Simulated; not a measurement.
# PO (sextet): correlated methods under varied settings

Aim: run PO (sextet) at one geometry under a spread of methods and options, and see what each costs and gives.

Program: an electronic-structure code, Gaussian basis. Level of theory: the settings change from run to run. These are calculated values, not measurements.

15 further runs of the same task are left out: 5 that didn't finish, 10 set aside as unsound or not needed.

## (1) The geometry

The geometry is a PBE0/def2-TZVP stationary point (not a proven minimum) of the parent state, kept for this charge and spin.

2 atoms, charge 0, spin multiplicity 6.

Atoms are counted from 1 here; the program's logs count them from 0.

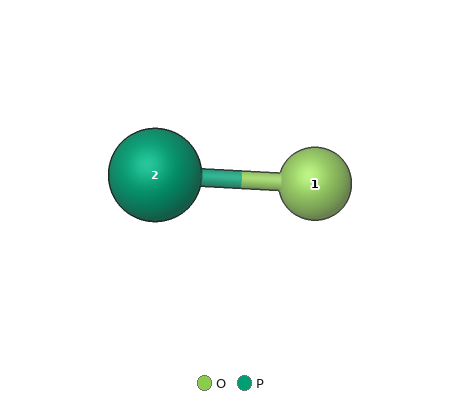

The structure; oxygen green, phosphorus teal; atoms are numbered from 1 in the order of the file.

Geometry (Å):

```xyz
2
OP
O     0.0000    0.0000    0.0000
P     0.0000    0.0000    1.7189
```

## (2) CCSD(T) on UHF/cc-pVTZ-DK

in.yaml reads:

```yaml
crystal:
  periodic: [false, false, false]
  atoms:
    - {symbol: O, position_ang: [0.000000, 0.000000, 0.000000]}
    - {symbol: P, position_ang: [0.000000, 0.000000, 1.718900]}
basis:
  gaussian: {orbitals: cc-pVTZ-DK}
magnetization: {spin_polarized: true, initial_magnetization: 5}
correlation: {method: ccsd_t, electrons: outside_noble_gas}
scf: {omitted_lower_state_checks: [cluster_reference]}
```

The run is started by

```sh
> dft run in.yaml --threads 1 --pin off --events-out ev --progress --plain --max-ram 2393MiB
```

Log, cut to the lines that bear on the results:

```text
Functional definition: HF
  name "HF"
  cite "Fock, Z. Phys. 61, 126 (1930) doi:10.1007/BF01340294"
  parent pbe
[...]
380 factors; integrals over basis functions are off by at most 8.0e-4 eV
[...]
mean field -11325.88629827 eV, -416.2186445000 hartree, gradient 2.6e-6 eV, S^2 8.772910; 7 other end points of the search recorded, 0 dependent functions left out
6 core orbitals not correlated: weight in the atoms' cores, before any rotation towards them, 1.000 or more for the frozen orbitals, at most 0.000 for the correlated occupied ones
reference -11325.88629827 eV, -416.2186445000 hartree; 8, 3 occupied and 50, 55 virtual orbitals, 380 factors
second order -6.84305837 eV of doubles, -0.00000000 eV of singles
cycle   1  -7.30953039 eV  change   -4.7e-1 eV  update   6.7e-2
[...]
cycle  11  -7.59103670 eV  change   -8.9e-7 eV  update   1.1e-5
perturbative correction -0.28161973 eV, -0.0103493343 hartree
Total energy: -11333.75895471 eV, -416.5079592878 hartree
Relativity: scalar
Checks for a lower state left out: cluster_reference
```

Run time: 1.8 s. Hardware: 1 thread of Arm Neoverse V2, shared host.

From the report: ⟨S²⟩ of the determinant 8.773 (pure sextet: 8.75); correlation -7.8727 eV; T1 0.022; largest double amplitude 0.05.

## (3) HF/STO-3G

in.yaml reads:

```yaml
crystal:
  periodic: [false, false, false]
  atoms:
    - {symbol: O, position_ang: [0.000000, 0.000000, 0.000000]}
    - {symbol: P, position_ang: [0.000000, 0.000000, 1.718900]}
basis:
  gaussian: {orbitals: STO-3G, fitting: {mean_field: def2-universal-jkfit}}
magnetization: {spin_polarized: true, initial_magnetization: 5}
hamiltonian: {xc: hf, pseudopotentials: {relativity: none}}
output: {orbitals: {seedname: orbitals}}
```

Launched as before.

Log:

```text
Functional definition: HF
  name "HF"
  cite "Fock, Z. Phys. 61, 126 (1930) doi:10.1007/BF01340294"
  parent pbe
  exchange = exact_x
  correlation = 0
205 factors; integrals over basis functions are off by at most 8.1e-3 eV
mean field evaluation 1: about -11167.5042 eV, gradient 9.4e0 eV
mean field evaluation 2: about -11168.5478 eV, gradient 3.3e0 eV
mean field evaluation 4: about -11168.6973 eV, gradient 2.0e-1 eV
mean field evaluation 8: about -11168.4349 eV, gradient 2.0e0 eV
mean field evaluation 16: about -11168.4226 eV, gradient 3.4e-1 eV
mean field evaluation 32: about -11168.4883 eV, gradient 8.6e-1 eV
mean field -11168.69795917 eV, -410.4420795842 hartree, gradient 1.3e-5 eV, S^2 8.750000; 3 other end points of the search recorded, 0 dependent functions left out
reference -11168.69795917 eV, -410.4420795842 hartree; 14, 9 occupied and 0, 5 virtual orbitals, 205 factors
Total energy: -11168.69795917 eV, -410.4420795842 hartree
```

It took 0.09 s on 1 thread of Arm Neoverse V2, shared host.

From the report: ⟨S²⟩ of the determinant 8.750 (pure sextet: 8.75).

## (4) HF/6-31G

in.yaml reads:

```yaml
crystal:
  periodic: [false, false, false]
  atoms:
    - {symbol: O, position_ang: [0.000000, 0.000000, 0.000000]}
    - {symbol: P, position_ang: [0.000000, 0.000000, 1.718900]}
basis:
  gaussian: {orbitals: 6-31G, point_charges: [{charge: 1.00, position_ang: [3.484, -0.179, 0.846]}]}
magnetization: {spin_polarized: true, initial_magnetization: 5}
hamiltonian: {xc: hf}
accuracy: high
output: {orbitals: {seedname: orbitals}}
```

The command is unchanged.

Log:

```text
Functional definition: HF
  name "HF"
  cite "Fock, Z. Phys. 61, 126 (1930) doi:10.1007/BF01340294"
  parent pbe
  exchange = exact_x
  correlation = 0
401 factors; integrals over basis functions are off by at most 3.0e-9 eV
mean field evaluation 1: about -11297.6140 eV, gradient 1.3e1 eV
mean field evaluation 2: about -11297.9879 eV, gradient 1.3e1 eV
mean field evaluation 4: about -11299.4902 eV, gradient 2.2e0 eV
mean field evaluation 8: about -11299.5932 eV, gradient 2.8e-1 eV
mean field evaluation 16: about -11299.6159 eV, gradient 3.3e-8 eV
mean field evaluation 32: about -11299.5450 eV, gradient 1.8e-1 eV
mean field evaluation 64: about -11299.4129 eV, gradient 5.9e-1 eV
mean field evaluation 96: about -11299.2363 eV, gradient 3.3e-1 eV
mean field evaluation 128: about -11299.6028 eV, gradient 1.5e-1 eV
mean field -11299.61589992 eV, -415.2532251674 hartree, gradient 4.7e-8 eV, S^2 8.761135; 3 other end points of the search recorded, 0 dependent functions left out
reference -11299.61589992 eV, -415.2532251674 hartree; 14, 9 occupied and 8, 13 virtual orbitals, 401 factors
Total energy: -11299.61589992 eV, -415.2532251674 hartree
```

Run time: 0.27 s. Hardware: 1 thread of Arm Neoverse V2, shared host.

From the report: ⟨S²⟩ of the determinant 8.761 (pure sextet: 8.75).

## (5) NEVPT2(7,6)/6-31G

in.yaml reads:

```yaml
crystal:
  periodic: [false, false, false]
  atoms:
    - {symbol: O, position_ang: [0.000000, 0.000000, 0.000000]}
    - {symbol: P, position_ang: [0.000000, 0.000000, 1.718900]}
basis:
  gaussian: {orbitals: 6-31G}
magnetization: {spin_polarized: false, initial_magnetization: 5}
correlation: {method: sc_nevpt2, electrons: all, active_space: {window: {electrons: 7, orbitals: 6}}}
```

Launched as before.

Log, cut to the lines that bear on the results:

```text
Functional definition: HF
  name "HF"
  cite "Fock, Z. Phys. 61, 126 (1930) doi:10.1007/BF01340294"
  parent pbe
[...]
215 factors; integrals over basis functions are off by at most 1.6e-4 eV
[...]
mean field -11299.25992347 eV, -415.2401432739 hartree, gradient 4.4e-6 eV, S^2 8.750000; 7 other end points of the search recorded, 0 dependent functions left out
reference -11299.25992347 eV, -415.2401432739 hartree; 14, 9 occupied and 8, 13 virtual orbitals, 215 factors
state -11299.25992347 eV, -415.2401432739 hartree
state -11299.25992347 eV, -415.2401432739 hartree; corrected -11301.69620551 eV, -415.3296749876 hartree
state -11299.23546007 eV, -415.2392442606 hartree
state -11299.23546007 eV, -415.2392442606 hartree; corrected -11301.20637418 eV, -415.3116740181 hartree
state -11299.25992347 eV, -415.2401432739 hartree; corrected -11301.69620551 eV, -415.3296749876 hartree
WARN: 1 active orbitals are nearly empty or full. The corrections depend on them more than the energy does, and are more stable in an active space without them
Total energy: -11301.69620551 eV, -415.3296749876 hartree
```

Wall time 0.36 s (1 thread of Arm Neoverse V2, shared host).

From the report: 2 determinants; active occupations 2.00, 1.00, 1.00, 1.00, 1.00, 1.00. The report marks this result as in doubt.

## (6) CASSCF(5,10)/6-31G

in.yaml: that of step 5 with these lines changed.

```diff
@@ -8,2 +8,4 @@
 magnetization: {spin_polarized: false, initial_magnetization: 5}
-correlation: {method: sc_nevpt2, electrons: all, active_space: {window: {electrons: 7, orbitals: 6}}}
+correlation: {active_space: {window: {electrons: 5, orbitals: 10}}}
+accuracy: high
+scf: {lower_state_search: off}
```

Launched as before.

Log, cut to the lines that bear on the results:

```text
Functional definition: HF
  name "HF"
  cite "Fock, Z. Phys. 61, 126 (1930) doi:10.1007/BF01340294"
  parent pbe
[...]
401 factors; integrals over basis functions are off by at most 3.0e-9 eV
[...]
mean field -11299.26034645 eV, -415.2401588181 hartree, gradient 2.2e-8 eV, S^2 8.750000; 0 other end points of the search recorded, 0 dependent functions left out
reference -11299.26034645 eV, -415.2401588181 hartree; 14, 9 occupied and 8, 13 virtual orbitals, 401 factors
state -11299.46953612 eV, -415.2478463967 hartree
Total energy: -11299.46953612 eV, -415.2478463967 hartree
Checks for a lower state left out: stability, starts, cluster_reference, orbital_swaps, neighbouring_geometries, increment
```

Wall time 0.3 s (1 thread of Arm Neoverse V2, shared host).

From the report: 252 determinants; active occupations 1.00, 1.00, 1.00, 1.00, 1.00, 0.00, 0.00, 0.00, 0.00, 0.00.

## (7) NEVPT2(5,7)/6-31G

in.yaml reads:

```yaml
crystal:
  periodic: [false, false, false]
  atoms:
    - {symbol: O, position_ang: [0.000000, 0.000000, 0.000000]}
    - {symbol: P, position_ang: [0.000000, 0.000000, 1.718900]}
basis:
  gaussian: {orbitals: 6-31G}
magnetization: {spin_polarized: false, initial_magnetization: 5}
correlation: {method: sc_nevpt2, electrons: outside_noble_gas, active_space: {window: {electrons: 5, orbitals: 7}, states: [{multiplicity: 6, weights: [1, 1, 1, 1]}], root: 1}}
output: {forces: true}
```

Launched as before.

Log, cut to the lines that bear on the results:

```text
Functional definition: HF
  name "HF"
  cite "Fock, Z. Phys. 61, 126 (1930) doi:10.1007/BF01340294"
  parent pbe
[...]
390 factors; integrals over basis functions are off by at most 4.3e-8 eV
[...]
mean field -11299.26034638 eV, -415.2401588159 hartree, gradient 4.4e-6 eV, S^2 8.750000; 7 other end points of the search recorded, 0 dependent functions left out
reference -11299.26034638 eV, -415.2401588159 hartree; 14, 9 occupied and 8, 13 virtual orbitals, 390 factors
state -11299.20422899 eV, -415.2380965397 hartree
state -11291.68785436 eV, -414.9618748667 hartree
state -11289.21182260 eV, -414.8708823778 hartree
state -11287.95659623 eV, -414.8247536596 hartree
state -11299.20422899 eV, -415.2380965397 hartree; corrected -11301.10922375 eV, -415.3081038059 hartree
state -11291.68785436 eV, -414.9618748667 hartree; corrected -11293.99353913 eV, -415.0466072191 hartree
[...]
state -11289.17490245 eV, -414.8695255876 hartree; corrected -11292.00297317 eV, -414.9734552695 hartree
state -11287.44751596 eV, -414.8060453048 hartree; corrected -11290.38438070 eV, -414.9139730932 hartree
state -11299.17742728 eV, -415.2371115949 hartree; corrected -11301.64663623 eV, -415.3278533503 hartree
state -11291.29607388 eV, -414.9474771997 hartree; corrected -11294.36040898 eV, -415.0600894376 hartree
state -11289.17490245 eV, -414.8695255876 hartree; corrected -11292.00297317 eV, -414.9734552695 hartree
state -11287.44751596 eV, -414.8060453048 hartree; corrected -11290.38438070 eV, -414.9139730932 hartree
[...]
WARN: the results are in doubt because another end's mean lies 0.241 eV lower, and its corrected mean 0.430 eV higher
Total energy: -11294.36040898 eV, -415.0600894376 hartree
Atom 0 at     0.000000     0.000000     0.000000 Å, force     0.000000    -0.000000    -0.858278 eV/Å
Atom 1 at     0.000000     0.000000     1.718900 Å, force     0.000000     0.000000     0.858278 eV/Å
Dipole moment:    -0.000000    -0.000000     0.195272 e Å
In doubt: another end's mean lies 0.241 eV lower, and its corrected mean 0.430 eV higher
```

Wall time 1.3 s (1 thread of Arm Neoverse V2, shared host).

From the report: 9 determinants; active occupations (of the averaged states) 1.00, 1.00, 1.00, 0.75, 0.50, 0.50, 0.25. Mind the lines of doubt at the end of the log.

## (8) NEVPT4(SD)(7,7)/6-31G

in.yaml reads:

```yaml
crystal:
  periodic: [false, false, false]
  atoms:
    - {symbol: O, position_ang: [0.000000, 0.000000, 0.000000]}
    - {symbol: P, position_ang: [0.000000, 0.000000, 1.718900]}
basis:
  gaussian: {orbitals: 6-31G}
magnetization: {spin_polarized: false, initial_magnetization: 5}
correlation: {method: fic_nevpt4_sd, electrons: outside_noble_gas, active_space: {window: {electrons: 7, orbitals: 7}}}
```

Same command.

Log, cut to the lines that bear on the results:

```text
Functional definition: HF
  name "HF"
  cite "Fock, Z. Phys. 61, 126 (1930) doi:10.1007/BF01340294"
  parent pbe
[...]
215 factors; integrals over basis functions are off by at most 1.6e-4 eV
[...]
mean field -11299.25992347 eV, -415.2401432739 hartree, gradient 4.4e-6 eV, S^2 8.750000; 7 other end points of the search recorded, 0 dependent functions left out
reference -11299.25992347 eV, -415.2401432739 hartree; 14, 9 occupied and 8, 13 virtual orbitals, 215 factors
state -11299.59680968 eV, -415.2525236141 hartree
state -11299.59680968 eV, -415.2525236141 hartree; corrected -11302.01150682 eV, -415.3412620970 hartree
state -11299.55949894 eV, -415.2511524694 hartree
state -11299.55949894 eV, -415.2511524694 hartree; corrected -11301.47292194 eV, -415.3214694680 hartree
state -11299.59680968 eV, -415.2525236141 hartree; corrected -11302.01150682 eV, -415.3412620970 hartree
Total energy: -11302.01150682 eV, -415.3412620970 hartree
```

It took 1.1 s on 1 thread of Arm Neoverse V2, shared host.

From the report: 49 determinants; active occupations 1.99, 1.00, 1.00, 1.00, 1.00, 1.00, 0.01.

## (9) CASSCF(9,8)/6-31++G**

in.yaml reads:

```yaml
crystal:
  periodic: [false, false, false]
  atoms:
    - {symbol: O, position_ang: [0.000000, 0.000000, 0.000000]}
    - {symbol: P, position_ang: [0.000000, 0.000000, 1.718900]}
basis:
  gaussian: {orbitals: "6-31++G**"}
magnetization: {spin_polarized: false, initial_magnetization: 5}
hamiltonian: {pseudopotentials: {relativity: scalar}}
correlation: {active_space: {window: {electrons: 9, orbitals: 8}}}
```

Launched as before.

Log, cut to the lines that bear on the results:

```text
Functional definition: HF
  name "HF"
  cite "Fock, Z. Phys. 61, 126 (1930) doi:10.1007/BF01340294"
  parent pbe
[...]
361 factors; integrals over basis functions are off by at most 7.0e-4 eV
[...]
mean field -11321.68935753 eV, -416.0644097725 hartree, gradient 2.6e-6 eV, S^2 8.750000; 7 other end points of the search recorded, 0 dependent functions left out
reference -11321.68935753 eV, -416.0644097725 hartree; 14, 9 occupied and 28, 33 virtual orbitals, 361 factors
state -11322.36751280 eV, -416.0893315189 hartree
the orbitals are reached from a further start. From the first start the search ends at -11322.35688721 eV, -416.0889410357 hartree
Total energy: -11322.36751280 eV, -416.0893315189 hartree
Relativity: scalar
```

Run time: 4.5 s. Hardware: 1 thread of Arm Neoverse V2, shared host.

From the report: 224 determinants; active occupations 1.99, 1.98, 1.01, 1.00, 1.00, 1.00, 1.00, 0.02.

## (10) BCCD(T) on UHF/6-31G*

in.yaml reads:

```yaml
crystal:
  periodic: [false, false, false]
  atoms:
    - {symbol: O, position_ang: [0.000000, 0.000000, 0.000000]}
    - {symbol: P, position_ang: [0.000000, 0.000000, 1.718900]}
basis:
  gaussian: {orbitals: "6-31G*"}
magnetization: {spin_polarized: true, initial_magnetization: 5}
correlation: {method: bccd_t, electrons: all}
output: {forces: true}
```

The command is unchanged.

Log, cut to the lines that bear on the results:

```text
Functional definition: HF
  name "HF"
  cite "Fock, Z. Phys. 61, 126 (1930) doi:10.1007/BF01340294"
  parent pbe
[...]
292 factors; integrals over basis functions are off by at most 9.1e-4 eV
[...]
mean field -11300.54833721 eV, -415.2874916059 hartree, gradient 2.6e-6 eV, S^2 8.769045; 7 other end points of the search recorded, 0 dependent functions left out
determinant -11300.54833721 eV, -415.2874916059 hartree, with singles and doubles -11306.42137643 eV, -415.5033218163 hartree
determinant -11300.32181032 eV, -415.2791668960 hartree, with singles and doubles -11305.87022937 eV, -415.4830675351 hartree
reference -11300.54833721 eV, -415.2874916059 hartree; 14, 9 occupied and 20, 25 virtual orbitals, 292 factors
second order -5.18953028 eV of doubles, -0.00000000 eV of singles
cycle   1  -5.85884105 eV  change    1.4e-2 eV  update   8.5e-3
[...]
cycle  11  -5.85722301 eV  change    3.3e-8 eV  update   4.5e-7
perturbative correction -0.13443411 eV, -0.0049403624 hartree
[...]
Total energy: -11306.53999433 eV, -415.5076809437 hartree
Atom 0 at     0.000000     0.000000     0.000000 Å, force     0.000000    -0.000000    -8.808241 eV/Å
Atom 1 at     0.000000     0.000000     1.718900 Å, force     0.000000    -0.000000     8.808241 eV/Å
Dipole moment:    -0.000000     0.000000     0.009063 e Å
```

It took 5.5 s on 1 thread of Arm Neoverse V2, shared host.

From the report: ⟨S²⟩ of the determinant 8.769 (pure sextet: 8.75); correlation -5.9917 eV; largest double amplitude 0.05.

## (11) The runs in one table

Where basis and cores are those of an earlier FCI/6-31G run (-11302.1478 eV), and the state is the same kind, the miss against it is given. † marks a result that the program doubts.

```csv
level,correlated,functions,energy (eV),from FCI (meV),time
CCSD(T) on UHF/cc-pVTZ-DK,outside noble gas,64,-11333.7590,,1.8 s
HF/STO-3G,,14,-11168.6980,,0.09 s
HF/6-31G (beside a point charge),,22,-11299.6159,,0.27 s
"NEVPT2(7,6)/6-31G †",all,22,-11301.6962,,0.36 s
"CASSCF(5,10)/6-31G",,22,-11299.4695,2678.3,0.3 s
"NEVPT2(5,7)/6-31G (excited root 1 of an average) †",outside noble gas,22,-11294.3604,,1.3 s
"NEVPT4(SD)(7,7)/6-31G",outside noble gas,22,-11302.0115,136.3,1.1 s
"CASSCF(9,8)/6-31++G** (relativity set)",,42,-11322.3675,,4.5 s
BCCD(T) on UHF/6-31G*,all,34,-11306.5400,,5.5 s
```

## (12) Outcome

| quantity | value |
| --- | --- |
| runs | 9 |
| quickest | HF/STO-3G, 0.09 s |
| slowest | BCCD(T) on UHF/6-31G*, 5.5 s |

**Reading.** Total energies in different bases, with other cores or another treatment of relativity can't be set against each other. BCCD(T) on UHF/6-31G* took 61 times as long as HF/STO-3G; the jobs differ in more than the method. Hartree-Fock, CASSCF and CASCI lack dynamic correlation by design.
